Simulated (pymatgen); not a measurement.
# Ni₃S₂ in two crystal structures

Ni₃S₂ is shown here in two structures: trigonal R3m with a = 3.394 Å and c = 20.721 Å, and orthorhombic Cmcm with a = 3.214 Å, b = 11.094 Å and c = 6.848 Å; both cells were computed by DFT. Both X-ray powder patterns were calculated from the crystal structure from 10° to 65° for Cu Kα radiation (1.5418 Å) (kinematic theory, neutral, spherical atoms, B factors of 1.2 to 1.9 Å²). Lines under 0.5 % of the strongest are left out.

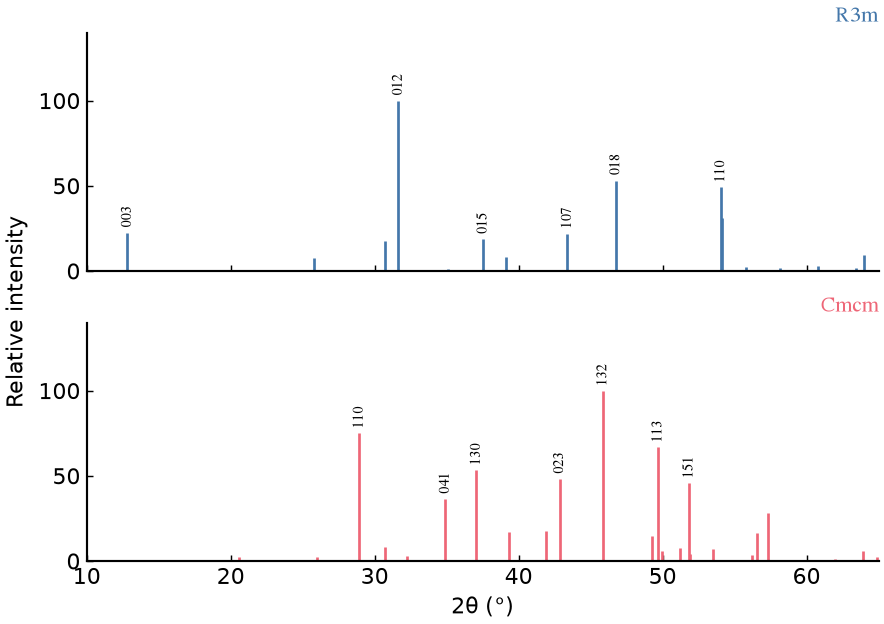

A line at 31.64° (100 %) points to R3m: Cmcm has none within 0.6° of it. A line at 45.84° (100 %) points to Cmcm: R3m has none within 0.6° of it. The R3m form takes 13.8 Å³ an atom, the Cmcm form 12.2 Å³. The simulation doesn't tell which of the two is stable.

Wall times of the underlying runs (pymatgen, X-ray powder pattern, Ni3S2): 2 runs, 3.8 to 3.9 s each, on 1 thread of AMD EPYC 7R43 (Zen 3), shared host.
